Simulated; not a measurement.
# Single-point calculation of NF3

System: NF3 (molecule in a box, 4 atoms in the cell).
Method: DFT PBE, scalar-relativistic, plane waves, PAW, no spin polarisation.

The structure derives from an entry of the Crystallography Open Database. It belongs to a series of runs on one base structure; here: the molecular layer at its places in the relaxed adsorbed structure.

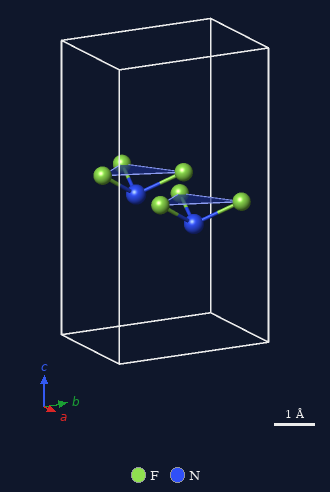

*The structure as given in the input (polyhedral view of the cell of the calculation, with the vacuum cut short, seen slightly off an axis; polyhedra are completed across the faces of the cell).*

### The input
```yaml
crystal:
  lattice:
    - [5.473935605, 0.0, 0.0]
    - [-2.7369678025, 4.7405672926, 0.0]
    - [0.0, 0.0, 22.9779497057]
  atoms:
    - { symbol: F, position: [-0.2313163339, 0.4953741098, 0.7379428341] }
    - { symbol: "N", position: [2.21025e-05, 0.5001642142, 0.7109608151] }
    - { symbol: F, position: [0.2265703703, 0.7315058537, 0.7379418141] }
    - { symbol: F, position: [0.0048154494, 0.2736191968, 0.7379445653] }
basis:
  ecutwfc: 420
kpoints:
  mp_grid: { grid: [4, 4, 1] }
hamiltonian:
  xc: pbe
scf:
  occupations: { method: gaussian, width: 0.1 }
output:
  forces: true
  eigenvalues: true
  write_density: true
  volumetric_format: npy
efield:
  axis: 3
  dipole_correction: true
  ramp_width: 0.04
```

Hardware: 4 threads of Arm Neoverse V1, 24 GiB of memory available, shared host.

Command:
```bash
dft run input.yaml --threads 4 --pin off --max-ram 10240MiB --backend cpu --events-out ev --progress --plain --runs-dir out
```

### Log
```
Warning: the atoms were moved onto the symmetric positions of the space group found under crystal.symmetry.tolerance 1.0e-5 (fractional; no operation is sought that the atoms, as they stand in a round, miss by more than twice it, and no atom is moved by as much as it), and the run uses the moved positions. Before a round's move an operation carried an atom to 6.34e-5 Å from where it should land, the largest such distance. Atom 3 (counting from 0) moved farthest, by 3.44e-5 Å; the longest move in fractions of the cell, of whichever atom, is 0.18 of the tolerance, in 1 round. To run the atoms as typed, lower crystal.symmetry.tolerance until the operations that they miss are no longer found, or set crystal.symmetry.detect: false (a key that needs symmetry detection or time reversal refuses this as the deck is read). The positions used, in the order of the run's atom list: position: [-0.23131658299166669, 0.4953735692916667, 0.7379430711666667]; position: [2.2897075000013095e-5, 0.500165843625, 0.7109608151]; position: [0.22657010280833334, 0.7315053236916667, 0.7379430711666667]; position: [0.004815171408333324, 0.2736186378916667, 0.7379430711666667]; The lattice was moved too: crystal.lattice keeps the space group found at crystal.symmetry.tolerance 1.0e-5 only nearly: the operation that it misses by the most changes a squared length by the fraction 3.71e-12. The run uses the lattice that is a stretch of the typed one, with no rotation, onto the one that keeps every operation to a double's rounding (on a very oblique basis the stretch itself rounds by more); the deck's lattice vector that moved farthest moved by 5.85e-12 Å. To run the lattice as typed, set crystal.symmetry.detect: false, as for the atoms. crystal.lattice made exact, in Å and degrees: [[5.473935604994145, 0.0, 0.0], [-2.7369678024970727, 4.74056729260507, 0.0], [0.0, 0.0, 22.9779497057]]. Pasted over the deck's crystal.lattice, beside positions in fractional coordinates, it runs the same cell (given as lengths and angles, that cell in the form's own orientation, a rigid turn of the misfit's size from the one run here, for which a checkpoint.post_process_only pass over this run's state can be refused: where this run relaxes nothing, give such a pass this deck's own crystal.lattice, as typed; behind a relaxation, as crystal.lattice, the state's own cell, identity.cell in its checkpoint.json), and a matrix so pasted ends this notice, except on a very skew basis of the lattice, where the rounding of the pasted numbers themselves can read as a misfit: the cell is then moved again, and that move is told again. The lattice as run is in this notice's lattice.as_run_ang field (Run.prep()["deck_notices"] in Python, the deck_notice line of an events file, deck_notices of dft run --dry-run=json, or deck_notices in record.json in the deck's checkpoint.write directory).
Engine: dft, aarch64-unknown-linux-gnu
Pseudopotentials: kind: paw
Pseudopotential: F, paw, valence charge 7, recommended cutoff 420 eV (normal), F.paw
Pseudopotential: N, paw, valence charge 5, recommended cutoff 420 eV (normal), N.paw
Functional definition: PBE
  parameter kappa = 0.804
  parameter beta = 0.06672455060314922
  exchange = pbe_x(kappa = kappa, mu = beta*pi^2/3)
  correlation = pbe_c(beta = beta)
Crystal: 4 atoms, lattice volume = 596.268 Å³
Basis set: ecut = 420 eV, 11591 PW (Γ), exchange–correlation on 80×80×320 points (8 copies of the dense FFT grid, shifted against one another)
Bands: 17, of which v1, the nominal top of the filled ones, is band 13 counted from 1 (12 counted from 0)
Symmetry: 3 space group operations
Space group: P3 (ITA 143), of the structure as read, at distance tolerance 8.4e-5 Å
k-points: 4 of 16 (time reversal used)
Non-local potential: F, projectors of the file, l = 0: 2, l = 1: 2, l = 2: 1
Non-local potential: N, projectors of the file, l = 0: 2, l = 1: 2, l = 2: 1
PAW form: soft (Blöchl's): semilocal exchange-correlation on the pseudo side does not see the compensation charge
PAW one-centre angular grid: F, 110 points (default); XC on 64 Gauss nodes
PAW one-centre angular grid: N, 110 points (default); XC on 64 Gauss nodes
Initial density: superposition of atomic densities (neutral atoms: chi_scale 0, normalization atom), corrected by the library's trained network
Initial wavefunctions: pseudopotential atomic-orbital guess
Functional: x = pbe(κ = 0.804, μ = 0.2195149727645171), c = pbe(β = 0.06672455060314922)
SCF iter   1: F=—  HF=-2802.751762 eV  |F-HF|=—  |Δ(HF+E_count)|=         —  Δρ=2.10e-3  dr2=1.53e-2  ethr=1.77e-3  p=-0.063 e·Å  D=-1.90e-2 V/Å  ΔV_dip=0.44 eV  dr2_dipole=1.69e-5  V_vac-E_F(+/−)=5.50/5.07 eV  ⟨swp⟩=4.0  Hψ=332  notcnv=0
efield: sawtooth ramp at fractional position 0.2045 (placed from the atoms, in the widest stretch of the axis that holds none; the zero of the levels goes with the place), width 0.0400; the density the first Hamiltonian is built on has a dipole p = -0.063 e·Å; the dipole correction subtracts the counter field D = -1.90e-2 V/Å, which shifts the + side's vacuum level by +0.44 eV against the − side's; the planar-averaged density in the ramp window peaks in size at 4.4e-7 e/Å³
preconditioner: auto → Resta (q_TF=auto, 1.619 Å⁻¹)  ε∞=1.3  [insulator: Δε(μ)=6.758 eV  Ē_g=11.793 eV  σ=0.100 eV  W_gap=1.00  n_scr=52 (ndim 8)  ℏωp=6.8 eV  f_vac=0.867  D(μ)=0.00/eV (n_scr^D=0)  ε∞_Penn≈1.3  vacuum switching on, ρ_ref=1.0e-2 e/Å³]
SCF iter   2: F=—  HF=-2802.753883 eV  |F-HF|=—  |Δ(HF+E_count)|=   2.12e-3  Δρ=1.08e-3  dr2=3.19e-3  ethr=5.88e-5  p=-0.056 e·Å  D=-1.69e-2 V/Å  ΔV_dip=0.39 eV  dr2_dipole=6.69e-5  V_vac-E_F(+/−)=5.60/5.21 eV  ⟨swp⟩=2.0  Hψ=152  notcnv=0
SCF iter   3: F=—  HF=-2802.755891 eV  |F-HF|=—  |Δ(HF+E_count)|=   2.01e-3  Δρ=5.82e-4  dr2=1.44e-3  ethr=1.23e-5  p=-0.045 e·Å  D=-1.36e-2 V/Å  ΔV_dip=0.31 eV  dr2_dipole=9.30e-9  V_vac-E_F(+/−)=5.56/5.24 eV  ⟨swp⟩=2.0  Hψ=123  notcnv=0
SCF iter   4: F=—  HF=-2802.756190 eV  |F-HF|=—  |Δ(HF+E_count)|=   2.99e-4  Δρ=1.46e-4  dr2=5.95e-5  ethr=5.56e-6  p=-0.043 e·Å  D=-1.30e-2 V/Å  ΔV_dip=0.30 eV  dr2_dipole=2.19e-6  V_vac-E_F(+/−)=5.56/5.26 eV  ⟨swp⟩=2.8  Hψ=123  notcnv=0
SCF iter   5: F=—  HF=-2802.756431 eV  |F-HF|=—  |Δ(HF+E_count)|=   2.41e-4  Δρ=2.52e-5  dr2=1.90e-6  ethr=2.29e-7  p=-0.040 e·Å  D=-1.22e-2 V/Å  ΔV_dip=0.28 eV  dr2_dipole=6.66e-8  V_vac-E_F(+/−)=5.55/5.27 eV  ⟨swp⟩=3.0  Hψ=104  notcnv=0
SCF iter   6: F=-2802.756442 eV  HF=-2802.756442 eV  |F-HF|=1.17e-7  |Δ(HF+E_count)|=   1.12e-5  Δρ=3.11e-6  dr2=2.21e-8  ethr=3.85e-10  p=-0.040 e·Å  D=-1.20e-2 V/Å  ΔV_dip=0.28 eV  dr2_dipole=1.67e-10  V_vac-E_F(+/−)=5.55/5.27 eV  ⟨swp⟩=7.2  Hψ=372  notcnv=0
SCF 1 converged in 6 iterations: F = -2802.756442 eV  dr2 = 2.21e-8
  greatest PAW one-centre occupation: 0.938 electrons in one spin orbital (limit 2), on the F atom at site 3 (counted from 0), in its partial waves of l = 0
SCF converged after 6 iterations
Free energy (F): -2802.756442 eV
Harris-Foulkes:  -2802.756442 eV  (|F-HF|=1.17e-7)
Internal energy: -2802.756442 eV  (E = F + TS)
E sigma→0 (E₀):  -2802.756442 eV
Fermi energy:    -4.769578 eV
Dipole field:    D = -0.012032 V/Å  (p = -0.039649 e·Å, saw-weighted, corrected)
Work function:   Φ+ = 5.5514 eV   Φ− = 5.2749 eV
Levels:          The Fermi level and band energies are counted from a zero that moves with the ramp; work functions are not
--- Per-component energies (eV) ---
  E_band       = -437.811230
  E_kinetic    = 735.336759
  E_local      = -10764.727086  (includes V_loc(G=0)·N_el)
  E_nonlocal   = 265.699377
  E_hartree    = 4957.412817
  E_xc         = -294.436561
  E_vxc        = -376.513915  (∫ρ·V_xc dr)
  E_paw        = -724.714251  (= ΣΔE_a)
  E_vpaw       = -212.501892  (= ΣTr[D̂ρ^β])
  E_aug_tail   = 0.006161  (compensation charges beyond the density's cutoff)
  E_efield     = 0.000239  (sawtooth field / dipole correction)
  E_vefield    = 0.060157  (∫n·V_field dr)
  E_ewald      = 3022.666104
  E_smearing   = -0.000000  (= −TS)
  E_closure    = -0.000000  (closes the sum)
  Σ components = -2802.756442   (vs F -2802.756442, Δ=0.00e0)
--- Forces (eV/Å), atoms counted from 1 ---
  atom   1  F     -0.01362477    -0.00045818     0.01463343
  atom   2  N     -0.00000000    -0.00000000    -0.04380496
  atom   3  F      0.00641559     0.01202849     0.01463343
  atom   4  F      0.00720918    -0.01157031     0.01463343
  max |Σ_I F_I| component: 9.53e-5 eV/Å
--- Band table (eV) ---
  k-point 0: bands = ["-33.7257", "-30.5856", "-30.5856", "-20.1816", "-15.1050", "-15.1050", "-13.4510", "-11.1261", "-11.1261", "-10.0097", "-10.0097", "-9.7051", "-8.1441", "-1.4273", "-0.9493", "-0.9493", "-0.1190"]
  k-point 1: bands = ["-33.7235", "-30.5896", "-30.5869", "-20.1689", "-15.1069", "-15.0960", "-13.4362", "-11.1438", "-11.1420", "-10.0729", "-10.0259", "-9.6692", "-8.1293", "-1.3301", "-1.0266", "-0.9897", "0.3504"]
  k-point 2: bands = ["-33.7213", "-30.5936", "-30.5881", "-20.1561", "-15.1086", "-15.0872", "-13.4208", "-11.1616", "-11.1587", "-10.1330", "-10.0426", "-9.6337", "-8.1151", "-1.2268", "-1.0916", "-1.0352", "1.5410"]
  k-point 3: bands = ["-33.7213", "-30.5923", "-30.5895", "-20.1561", "-15.1038", "-15.0922", "-13.4209", "-11.1619", "-11.1594", "-10.1103", "-10.0636", "-9.6340", "-8.1151", "-1.2371", "-1.0782", "-1.0412", "1.1807"]
```

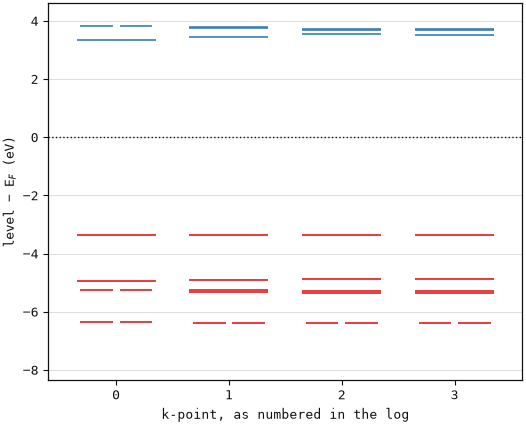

*Kohn–Sham levels near the Fermi level (dotted) at the few k-points that the log prints; levels within 0.02 eV of each other stand side by side.*

Among these points the highest filled and lowest empty levels are 6.69 eV apart, which is the gap on the mesh.

### Results in brief

| quantity | value |
| --- | --- |
| outcome | converged |
| electrons treated | 26 |
| free energy | −2802.7564 eV |
| Fermi energy | −4.770 eV |
| gap on the k-point mesh | 6.69 eV |
| largest force (length of the vector) | 0.044 eV/Å |
| wall time | 1.4 s (CPU time 4.3 s) |
| peak memory | 0.64 GiB |

### Remarks

The program warns: the structure was made exactly symmetric.
